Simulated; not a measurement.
# Charge state +1 of Te_N in AlN (P6_3mc)

One charge state (+1) of a substitutional impurity in AlN (P6_3mc), run in a cell of 72 host atoms with 1 N taken out and 1 Te put in.

Method: plane-wave PAW DFT, r2SCAN; relaxation and single points of a defect supercell at fixed charge in a uniform background.

## Step 1: Starting point

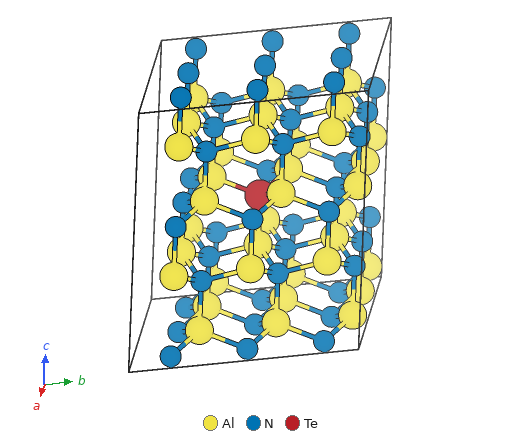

The cell as given, slightly off an axis (aluminium yellow, nitrogen blue, tellurium red). Some periodic images of atoms are drawn too.

The cell holds 72 atoms: 36 Al, 35 N and 1 Te. Cell: a = 9.320 Å, b = 9.320 Å, c = 9.956 Å, α = 90.0°, β = 90.0°, γ = 120.0°. It derives from AlN (space group P6_3mc). Nearest the centre at fractional (0.556, 0.444, 0.440): Te35 at 0.00 Å, Al26 at 1.89 Å, Al58 at 1.89 Å, Al34 at 1.89 Å, Al33 at 1.90 Å, N28 at 3.07 Å, N32 at 3.07 Å, N60 at 3.07 Å. The cell carries charge +1.

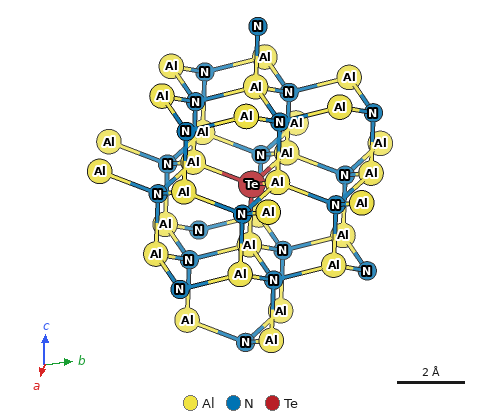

The atoms within 5 Å of the centre.

Structure file:

```xyz
72
Lattice="9.3196 0.0000 0.0000 -4.6598 8.0710 0.0000 0.0000 0.0000 9.9565" Properties=species:S:1:pos:R:3 pbc="T T T"
Al    1.5533    0.8968    2.4852
Al    0.0000    1.7936    4.9743
N     1.5533    0.8968    4.3848
N     0.0000    1.7936    1.8957
Al    1.5533    0.8968    7.4634
Al    0.0000    1.7936    9.9525
N     1.5533    0.8968    9.3631
N     0.0000    1.7936    6.8739
Al    0.0000    3.5871    2.4852
Al   -1.5533    4.4839    4.9743
N     0.0000    3.5871    4.3848
N    -1.5533    4.4839    1.8957
Al    0.0000    3.5871    7.4634
Al   -1.5533    4.4839    9.9525
N     0.0000    3.5871    9.3631
N    -1.5533    4.4839    6.8739
Al   -1.5533    6.2774    2.4852
Al   -3.1065    7.1742    4.9743
N    -1.5533    6.2774    4.3848
N    -3.1065    7.1742    1.8957
Al   -1.5533    6.2774    7.4634
Al   -3.1065    7.1742    9.9525
N    -1.5533    6.2774    9.3631
N    -3.1065    7.1742    6.8739
Al    4.6598    0.8968    2.4852
Al    3.1065    1.7936    4.9743
N     4.6598    0.8968    4.3848
N     3.1065    1.7936    1.8957
Al    4.6598    0.8968    7.4634
Al    3.1065    1.7936    9.9525
N     4.6598    0.8968    9.3631
N     3.1065    1.7936    6.8739
Al    3.1065    3.5871    2.4852
Al    1.5533    4.4839    4.9743
Te    3.1065    3.5871    4.3848
N     1.5533    4.4839    1.8957
Al    3.1065    3.5871    7.4634
Al    1.5533    4.4839    9.9525
N     3.1065    3.5871    9.3631
N     1.5533    4.4839    6.8739
Al    1.5533    6.2774    2.4852
Al    0.0000    7.1742    4.9743
N     1.5533    6.2774    4.3848
N     0.0000    7.1742    1.8957
Al    1.5533    6.2774    7.4634
Al    0.0000    7.1742    9.9525
N     1.5533    6.2774    9.3631
N     0.0000    7.1742    6.8739
Al    7.7663    0.8968    2.4852
Al    6.2130    1.7936    4.9743
N     7.7663    0.8968    4.3848
N     6.2130    1.7936    1.8957
Al    7.7663    0.8968    7.4634
Al    6.2130    1.7936    9.9525
N     7.7663    0.8968    9.3631
N     6.2130    1.7936    6.8739
Al    6.2130    3.5871    2.4852
Al    4.6598    4.4839    4.9743
N     6.2130    3.5871    4.3848
N     4.6598    4.4839    1.8957
Al    6.2130    3.5871    7.4634
Al    4.6598    4.4839    9.9525
N     6.2130    3.5871    9.3631
N     4.6598    4.4839    6.8739
Al    4.6598    6.2774    2.4852
Al    3.1065    7.1742    4.9743
N     4.6598    6.2774    4.3848
N     3.1065    7.1742    1.8957
Al    4.6598    6.2774    7.4634
Al    3.1065    7.1742    9.9525
N     4.6598    6.2774    9.3631
N     3.1065    7.1742    6.8739
```

Known beforehand: the electronic dielectric constant, (4.49, 4.49, 4.72), and the static one, (8.15, 8.15, 9.65), computed on the host (DFPT, PBEsol, on the r2SCAN cell), and a cell off the functional's own equilibrium shifts the ionic part.

The cell's shortest repeat is 9.3 Å.

## Step 2: Relaxation, r2SCAN

Each atom starts 0.05 Å or so off its site in a random direction: a symmetric start keeps its symmetry, and would miss off-centre moves and Jahn–Teller distortions. Forces are taken at one point at (¼, ¼, ¼). The cell holds 1 electron fewer than the neutral one, with a uniform background that keeps it neutral on the whole.

Input file qp1.relax/input.yaml:

```yaml
crystal:
  lattice:
    - [9.31956554, 9.0e-08, 0.0]
    - [-4.65978284, 8.07098046, 0.0]
    - [0.0, 0.0, 9.95647772]
  atoms:
    - { symbol: Al, position: [0.22222222, 0.11111111, 0.24960167] }
    - { symbol: Al, position: [0.11111111, 0.22222222, 0.49960167] }
    - { symbol: "N", position: [0.22222222, 0.11111111, 0.44039833] }
    - { symbol: "N", position: [0.11111111, 0.22222222, 0.19039833] }
    - { symbol: Al, position: [0.22222222, 0.11111111, 0.74960167] }
    - { symbol: Al, position: [0.11111111, 0.22222222, 0.99960167] }
    - { symbol: "N", position: [0.22222222, 0.11111111, 0.94039833] }
    - { symbol: "N", position: [0.11111111, 0.22222222, 0.69039833] }
    - { symbol: Al, position: [0.22222222, 0.44444444, 0.24960167] }
    - { symbol: Al, position: [0.11111111, 0.55555556, 0.49960167] }
    - { symbol: "N", position: [0.22222222, 0.44444444, 0.44039833] }
    - { symbol: "N", position: [0.11111111, 0.55555556, 0.19039833] }
    - { symbol: Al, position: [0.22222222, 0.44444444, 0.74960167] }
    - { symbol: Al, position: [0.11111111, 0.55555556, 0.99960167] }
    - { symbol: "N", position: [0.22222222, 0.44444444, 0.94039833] }
    - { symbol: "N", position: [0.11111111, 0.55555556, 0.69039833] }
    - { symbol: Al, position: [0.22222222, 0.77777778, 0.24960167] }
    - { symbol: Al, position: [0.11111111, 0.88888889, 0.49960167] }
    - { symbol: "N", position: [0.22222222, 0.77777778, 0.44039833] }
    - { symbol: "N", position: [0.11111111, 0.88888889, 0.19039833] }
    - { symbol: Al, position: [0.22222222, 0.77777778, 0.74960167] }
    - { symbol: Al, position: [0.11111111, 0.88888889, 0.99960167] }
    - { symbol: "N", position: [0.22222222, 0.77777778, 0.94039833] }
    - { symbol: "N", position: [0.11111111, 0.88888889, 0.69039833] }
    - { symbol: Al, position: [0.55555556, 0.11111111, 0.24960167] }
    - { symbol: Al, position: [0.44444444, 0.22222222, 0.49960167] }
    - { symbol: "N", position: [0.55555556, 0.11111111, 0.44039833] }
    - { symbol: "N", position: [0.44444444, 0.22222222, 0.19039833] }
    - { symbol: Al, position: [0.55555556, 0.11111111, 0.74960167] }
    - { symbol: Al, position: [0.44444444, 0.22222222, 0.99960167] }
    - { symbol: "N", position: [0.55555556, 0.11111111, 0.94039833] }
    - { symbol: "N", position: [0.44444444, 0.22222222, 0.69039833] }
    - { symbol: Al, position: [0.55555556, 0.44444444, 0.24960167] }
    - { symbol: Al, position: [0.44444444, 0.55555556, 0.49960167] }
    - { symbol: Te, position: [0.55555556, 0.44444444, 0.44039833] }
    - { symbol: "N", position: [0.44444444, 0.55555556, 0.19039833] }
    - { symbol: Al, position: [0.55555556, 0.44444444, 0.74960167] }
    - { symbol: Al, position: [0.44444444, 0.55555556, 0.99960167] }
    - { symbol: "N", position: [0.55555556, 0.44444444, 0.94039833] }
    - { symbol: "N", position: [0.44444444, 0.55555556, 0.69039833] }
    - { symbol: Al, position: [0.55555556, 0.77777778, 0.24960167] }
    - { symbol: Al, position: [0.44444444, 0.88888889, 0.49960167] }
    - { symbol: "N", position: [0.55555556, 0.77777778, 0.44039833] }
    - { symbol: "N", position: [0.44444444, 0.88888889, 0.19039833] }
    - { symbol: Al, position: [0.55555556, 0.77777778, 0.74960167] }
    - { symbol: Al, position: [0.44444444, 0.88888889, 0.99960167] }
    - { symbol: "N", position: [0.55555556, 0.77777778, 0.94039833] }
    - { symbol: "N", position: [0.44444444, 0.88888889, 0.69039833] }
    - { symbol: Al, position: [0.88888889, 0.11111111, 0.24960167] }
    - { symbol: Al, position: [0.77777778, 0.22222222, 0.49960167] }
    - { symbol: "N", position: [0.88888889, 0.11111111, 0.44039833] }
    - { symbol: "N", position: [0.77777778, 0.22222222, 0.19039833] }
    - { symbol: Al, position: [0.88888889, 0.11111111, 0.74960167] }
    - { symbol: Al, position: [0.77777778, 0.22222222, 0.99960167] }
    - { symbol: "N", position: [0.88888889, 0.11111111, 0.94039833] }
    - { symbol: "N", position: [0.77777778, 0.22222222, 0.69039833] }
    - { symbol: Al, position: [0.88888889, 0.44444444, 0.24960167] }
    - { symbol: Al, position: [0.77777778, 0.55555556, 0.49960167] }
    - { symbol: "N", position: [0.88888889, 0.44444444, 0.44039833] }
    - { symbol: "N", position: [0.77777778, 0.55555556, 0.19039833] }
    - { symbol: Al, position: [0.88888889, 0.44444444, 0.74960167] }
    - { symbol: Al, position: [0.77777778, 0.55555556, 0.99960167] }
    - { symbol: "N", position: [0.88888889, 0.44444444, 0.94039833] }
    - { symbol: "N", position: [0.77777778, 0.55555556, 0.69039833] }
    - { symbol: Al, position: [0.88888889, 0.77777778, 0.24960167] }
    - { symbol: Al, position: [0.77777778, 0.88888889, 0.49960167] }
    - { symbol: "N", position: [0.88888889, 0.77777778, 0.44039833] }
    - { symbol: "N", position: [0.77777778, 0.88888889, 0.19039833] }
    - { symbol: Al, position: [0.88888889, 0.77777778, 0.74960167] }
    - { symbol: Al, position: [0.77777778, 0.88888889, 0.99960167] }
    - { symbol: "N", position: [0.88888889, 0.77777778, 0.94039833] }
    - { symbol: "N", position: [0.77777778, 0.88888889, 0.69039833] }
  host:
    repeats: [3, 3, 2]
    atoms:
      - { symbol: Al, position: [0.66666667, 0.33333333, 0.49920333] }
      - { symbol: Al, position: [0.33333333, 0.66666667, 0.99920333] }
      - { symbol: "N", position: [0.66666667, 0.33333333, 0.88079667] }
      - { symbol: "N", position: [0.33333333, 0.66666667, 0.38079667] }
total_charge: 1
basis:
  ecutwfc: 500
  xc_grid: 2
hamiltonian:
  xc: r2scan
  pseudopotentials: { kind: paw, paw: { folder: soft_1 } }
kpoints:
  mp_grid: { grid: [1, 1, 1], shift: [0.25, 0.25, 0.25] }
scf:
  occupations: { method: fixed }
  max_iter: 60
output:
  forces: true
  charged_corrections:
    epsilon: [4.49, 4.49, 4.72]
    static_epsilon: [8.15, 8.15, 9.65]
    defect_position: [0.555556, 0.444444, 0.440398]
relax:
  f_tol: 0.02
  max_steps: 80
  random_displacement: { amplitude: 0.05, seed: 6956 }
checkpoint:
  write: "../qp1.relax.run"
  compress: false
  write_wavefunctions: true
  write_every: 100000
```

Started as:

```bash
> dft run input.yaml --threads 4 --pin off --max-ram 7536MiB --backend cpu --events-out ev --progress --plain --runs-dir out
```

Numbers of over 12 decimals in the logs are rounded to 6 here.

What it wrote:

```text
[... repeated set-up lines and file paths are left out, and long positions are rounded to six places ...]
Engine: dft, aarch64-unknown-linux-gnu
Pseudopotentials: kind: paw
Pseudopotential: Al, paw, valence charge 3, recommended cutoff 500 eV (meta_gga), soft_1/Al.paw
Pseudopotential: N, paw, valence charge 5, recommended cutoff 500 eV (meta_gga), soft_1/N.paw
Pseudopotential: Te, paw, valence charge 16, recommended cutoff 500 eV (meta_gga), soft_1/Te.paw
Functional definition: r2SCAN
  parameter k0 = 0.174
  parameter k1 = 0.065
  parameter a1 = 4.9479
  exchange = r2scan_x(k0 = k0, k1 = k1, a1 = a1)
  correlation = r2scan_c
Crystal: 72 atoms, lattice volume = 748.907 Å³
Basis set: ecut = 500 eV, 18913 PW (Γ), exchange–correlation on 144×144×150 points (8 copies of the dense FFT grid, shifted against one another)
Bands: 221, of which v1, the nominal top of the filled ones, is band 149 counted from 1 (148 counted from 0)
Symmetry: 1 space group operations
k-points: 1
Non-local potential: Al, projectors of the file, l = 0: 2, l = 1: 2, l = 2: 1
Non-local potential: N, projectors of the file, l = 0: 2, l = 1: 2, l = 2: 1
Non-local potential: Te, projectors of the file, l = 0: 2, l = 1: 2, l = 2: 2, l = 3: 1
PAW form: soft (Blöchl's): semilocal exchange-correlation on the pseudo side does not see the compensation charge
PAW frozen core: Al, regenerated for the run's functional (the file was generated under x = pbe(κ = 0.804, μ = 0.219515), c = pbe(β = 0.066725))
PAW frozen core: N, regenerated for the run's functional (the file was generated under x = pbe(κ = 0.804, μ = 0.219515), c = pbe(β = 0.066725))
PAW frozen core: Te, regenerated for the run's functional (the file was generated under x = pbe(κ = 0.804, μ = 0.219515), c = pbe(β = 0.066725))
PAW one-centre angular grid: Al, 302 points (default); XC on 160 Gauss nodes
PAW one-centre angular grid: N, 302 points (default); XC on 160 Gauss nodes
PAW one-centre angular grid: Te, 590 points (default); XC on 160 Gauss nodes
Initial density: superposition of atomic densities (chi_scale 0.1, normalization cell, long waves kept (reshape's long-wave potential 0.47 eV rms))
Initial wavefunctions: pseudopotential atomic-orbital guess
Functional: x = r2scan, c = r2scan; τ floored in thin density (d = 2e-4 eV/Å³)
SCF iter   1: F=—  HF=-40054.383690 eV  |F-HF|=—  |Δ(HF+E_count)|=         —  Δρ=1.35e-1  dr2=1.67e2  dr2_τ=1.90e1  ethr=3.10e-3  ⟨swp⟩=6.0  Hψ=760  notcnv=0  defer=70
preconditioner: auto → Resta (q_TF=auto, 2.340 Å⁻¹)  ε∞=3.3  [insulator: Δε(μ)=5.011 eV  Ē_g=15.204 eV  n_scr=162 (ndim 8)  ℏωp=23.0 eV  f_vac=0.000  ε∞_Penn≈3.3]
SCF iter   2: F=—  HF=-40013.562993 eV  |F-HF|=—  |Δ(HF+E_count)|=    4.08e1  Δρ=4.73e-2  dr2=1.29e1  dr2_τ=3.71e0  ethr=3.10e-3  ⟨swp⟩=4.0  Hψ=388  notcnv=0  defer=70
SCF iter   3: F=—  HF=-40016.886880 eV  |F-HF|=—  |Δ(HF+E_count)|=    3.32e0  Δρ=2.39e-2  dr2=2.98e0  dr2_τ=1.57e-1  ethr=3.10e-3  ⟨swp⟩=4.0  Hψ=379  notcnv=0  defer=70
SCF iter   4: F=—  HF=-40017.139112 eV  |F-HF|=—  |Δ(HF+E_count)|=   2.52e-1  Δρ=2.61e-3  dr2=3.77e-2  dr2_τ=5.66e-3  ethr=9.99e-4  ⟨swp⟩=4.0  Hψ=301  notcnv=0  defer=70
SCF iter   5: F=—  HF=-40017.142482 eV  |F-HF|=—  |Δ(HF+E_count)|=   3.37e-3  Δρ=1.02e-3  dr2=7.09e-3  dr2_τ=1.19e-3  ethr=1.26e-5  ⟨swp⟩=4.0  Hψ=383  notcnv=0  defer=70
SCF iter   6: F=—  HF=-40017.141225 eV  |F-HF|=—  |Δ(HF+E_count)|=   1.26e-3  Δρ=2.91e-4  dr2=5.70e-4  dr2_τ=7.06e-5  ethr=2.38e-6  ⟨swp⟩=3.0  Hψ=297  notcnv=0  defer=70
SCF iter   7: F=—  HF=-40017.141334 eV  |F-HF|=—  |Δ(HF+E_count)|=   1.08e-4  Δρ=6.18e-5  dr2=2.70e-5  dr2_τ=1.92e-6  ethr=1.91e-7  ⟨swp⟩=2.0  Hψ=304  notcnv=0  defer=70
SCF iter   8: F=-40017.141337 eV  HF=-40017.141337 eV  |F-HF|=5.62e-7  |Δ(HF+E_count)|=   3.71e-6  Δρ=1.78e-5  dr2=1.93e-6  dr2_τ=2.84e-7  ethr=3.36e-9  ⟨swp⟩=4.0  Hψ=667  notcnv=0
SCF 1 converged in 8 iterations: F = -40017.141337 eV  dr2 = 1.93e-6
  greatest PAW one-centre occupation: 1.000 electrons in one spin orbital (limit 2), on the Te atom at site 34 (counted from 0), in its partial waves of l = 2
relax step   1: F+E_penalty+E_count = -40017.14133675 eV  Δ(F+E_penalty+E_count) = +0.000e0 eV  max|allowed force component| = 2.529e1 eV/Å  Δτ_max = 0.0000 Å  (8 SCF iters, dr2 threshold 1.00e-5 eV, accepted)
[...]
relax step   2: F+E_penalty+E_count = -40030.07997027 eV  Δ(F+E_penalty+E_count) = -1.294e1 eV  max|allowed force component| = 1.147e1 eV/Å  Δτ_max = 0.1949 Å  (5 SCF iters, dr2 threshold 1.00e-4 eV, accepted)
relax step   3: F+E_penalty+E_count = -40036.62303814 eV  Δ(F+E_penalty+E_count) = -6.543e0 eV  max|allowed force component| = 3.831e0 eV/Å  Δτ_max = 0.1948 Å  (6 SCF iters, dr2 threshold 1.00e-4 eV, accepted)
relax step   4: F+E_penalty+E_count = -40038.14807404 eV  Δ(F+E_penalty+E_count) = -1.525e0 eV  max|allowed force component| = 1.650e0 eV/Å  Δτ_max = 0.1788 Å  (6 SCF iters, dr2 threshold 1.00e-4 eV, accepted)
relax step   5: F+E_penalty+E_count = -40038.36788282 eV  Δ(F+E_penalty+E_count) = -2.198e-1 eV  max|allowed force component| = 3.551e-1 eV/Å  Δτ_max = 0.1997 Å  (5 SCF iters, dr2 threshold 1.00e-4 eV, accepted)
relax step   6: F+E_penalty+E_count = -40038.21401660 eV  Δ(F+E_penalty+E_count) = +1.539e-1 eV  max|allowed force component| = 1.661e0 eV/Å  Δτ_max = 0.1851 Å  (6 SCF iters, dr2 threshold 7.88e-6 eV, rejected (line search))
relax step   7: F+E_penalty+E_count = -40038.38493264 eV  Δ(F+E_penalty+E_count) = -1.705e-2 eV  max|allowed force component| = 7.666e-2 eV/Å  Δτ_max = 0.0255 Å  (7 SCF iters, accepted)
relax step   8: F+E_penalty+E_count = -40038.38566518 eV  Δ(F+E_penalty+E_count) = -7.325e-4 eV  max|allowed force component| = 2.449e-2 eV/Å  Δτ_max = 0.0051 Å  (5 SCF iters, accepted)
[...]
relax step   9: F+E_penalty+E_count = -40038.38575099 eV  Δ(F+E_penalty+E_count) = -8.581e-5 eV  max|allowed force component| = 3.613e-3 eV/Å  Δτ_max = 0.0014 Å  (4 SCF iters, accepted)
NSCF: frozen V_eff on 1 k-points
the band table was solved once a step of the walk had ended and its energy, with any forces and stress, was formed, with the checks that follow a solve (1178 applications of the Hamiltonian). They found nothing against the state; [...]
iter 1 solved again at ethr=2.55e-11 eV; its pass at ethr=3.10e-3 eV (dr2=7.60e-8 eV) is discarded
SCF iter   1: F=—  HF=-40038.385751 eV  |F-HF|=—  |Δ(HF+E_count)|=         —  Δρ=3.25e-6  dr2=7.59e-8  dr2_τ=1.25e-8  ethr=2.55e-11  ⟨swp⟩=1.0  Hψ=617  notcnv=0
SCF iter   2: F=-40038.385751 eV  HF=-40038.385751 eV  |F-HF|=2.17e-9  |Δ(HF+E_count)|=   6.04e-9  Δρ=1.43e-6  dr2=1.42e-8  dr2_τ=1.64e-9  ethr=2.55e-11  ⟨swp⟩=3.0  Hψ=523  notcnv=0
SCF 10 converged in 2 iterations: F = -40038.385751 eV  dr2 = 1.42e-8
NSCF: frozen V_eff on 1 k-points
the band table was solved once a step of the walk had ended and its energy, with any forces and stress, was formed, with the checks that follow a solve (815 applications of the Hamiltonian). They found nothing against the state; [...]
SCF converged after 2 iterations
Free energy (F): -40038.385751 eV
Harris-Foulkes:  -40038.385751 eV  (|F-HF|=2.17e-9)
Internal energy: -40038.385751 eV  (E = F + TS)
E sigma→0 (E₀):  -40038.385751 eV
Fermi energy:    7.851702 eV
--- Per-component energies (eV) ---
  E_band       = 249.137877
  E_kinetic    = 5742.091864
  E_local      = -9070.742691  (includes V_loc(G=0)·N_el)
  E_nonlocal   = 1611.192597
  E_hartree    = 3648.214100
  E_xc         = -3522.902362
  E_vxc        = -4271.160512  (∫ρ·V_xc dr)
  E_paw        = -26353.463372  (= ΣΔE_a)
  E_vpaw       = -1286.302128  (= ΣTr[D̂ρ^β])
  E_aug_tail   = 0.000309  (compensation charges beyond the density's cutoff)
  E_vtau       = 227.630268  (kinetic-family band-sum trace: ∫τ·v_τ [+ j·A + Jᵃ·Aᵃ] dr)
  E_ewald      = -12089.862410
  E_core_change = -2.913786  (= ΣΔE_core)
  E_smearing   = -0.000000  (= −TS)
  E_closure    = 0.000000  (closes the sum)
  E_deformation_potential = 17.705501  (in the stress; not in F)
  Σ components = -40038.385751   (vs F -40038.385751, Δ=0.00e0)
--- Forces (eV/Å), atoms counted from 1 ---
  atom   1  Al    -0.00071849    -0.00092720     0.00105639
  atom   2  Al    -0.00035594    -0.00063421     0.00030889
  [... 23 atoms left out ...]
  atom  26  Al     0.00026868     0.00256592    -0.00160220
  [... 1 atom left out ...]
  atom  28  N      0.00006778     0.00060873    -0.00150271
  [... 3 atoms left out ...]
  atom  32  N      0.00018564     0.00114184     0.00102886
  atom  33  Al     0.00026010    -0.00123815    -0.00273499
  atom  34  Al     0.00189086    -0.00107648    -0.00189705
  atom  35  Te    -0.00009640    -0.00143185     0.00362869
  [... 4 atoms left out ...]
  atom  40  N      0.00064251    -0.00038949     0.00167241
  [... 17 atoms left out ...]
  atom  58  Al    -0.00110333    -0.00026355    -0.00109131
  [... 1 atom left out ...]
  atom  60  N      0.00026132     0.00054342    -0.00259763
  [... 3 atoms left out ...]
  atom  64  N     -0.00057528    -0.00125997     0.00157899
  [... 8 atoms left out ...]
  max |Σ_I F_I| component: 4.21e-3 eV/Å
--- Charged-cell corrections in eV (Makov–Payne, q = +1.000 e, ε = [8.150, 8.150, 9.650]) ---
  F (periodic)     = -40038.385751  (uncorrected; the corrections below are reported, never added to it)
  E_corr1          = +0.262777  (monopole, q²α_M/2ε̄L, of the cell on which ε is isotropic)
  F Makov-Payne    = -40038.122974  (F + E_corr1; no measured alignment; for a localised charge, not one spread in a band: unchecked)
  no potential alignment in this run, which stands beside a crystal: run the host's input off dft write-host-input, and read the two finished runs by dft place-levels (neither reads a slab, a wire or a sheet, whose cell leaves a vacuum)
--- Band table (eV) ---
  k-point 0: bands = ["-27.7384", "-27.7363", "-27.7249", "-27.6926", [... 213 left out ...] "18.2331", "18.2747", "18.3456", "18.4635"]
--- Relaxed structure (9 steps of the walk, 8 accepted, 0 SCFs on fresh bases) ---
  F+E_penalty+E_count = -40038.38575099 eV   max|allowed force component| = 3.613e-3 eV/Å
  atoms:
    - { symbol: Al, position: [0.223685, 0.111065, 0.248879] }
    - { symbol: Al, position: [0.110576, 0.221919, 0.500115] }
    [... 23 atoms left out ...]
    - { symbol: Al, position: [0.420902, 0.175385, 0.519409] }
    [... 1 atom left out ...]
    - { symbol: N, position: [0.439875, 0.212443, 0.176832] }
    [... 3 atoms left out ...]
    - { symbol: N, position: [0.441510, 0.215809, 0.703395] }
    - { symbol: Al, position: [0.555700, 0.444349, 0.176407] }
    - { symbol: Al, position: [0.421240, 0.578776, 0.519444] }
    - { symbol: Te, position: [0.555608, 0.444382, 0.423707] }
    [... 4 atoms left out ...]
    - { symbol: N, position: [0.441652, 0.558317, 0.703325] }
    [... 17 atoms left out ...]
    - { symbol: Al, position: [0.824613, 0.579106, 0.519387] }
    [... 1 atom left out ...]
    - { symbol: N, position: [0.787575, 0.560109, 0.176828] }
    [... 3 atoms left out ...]
    - { symbol: N, position: [0.784224, 0.558552, 0.703380] }
    [... 8 atoms left out ...]
```

Elapsed: 2 min, on 4 threads of Arm Neoverse V1, shared host; peak memory 1.7 GiB; 7.6 min of CPU time.

[end of part 1 of 2]

[Logs are printed without paths, hosts, clocks, repeated set-up lines and the standing remarks that a program may print on its own settings, such as how far it seeks lower states.]

[Hosts, paths, dates, database ids (printed as entryN), source tags and the programs' standing remarks are cut or masked in the printed files.]

[A defect's name tells the site on which it was built; relaxed atoms can leave that site.]

[For some hosts the program warned that the k-mesh of the response run may be too coarse for force constants and the static dielectric constant; such warnings are not shown here.]
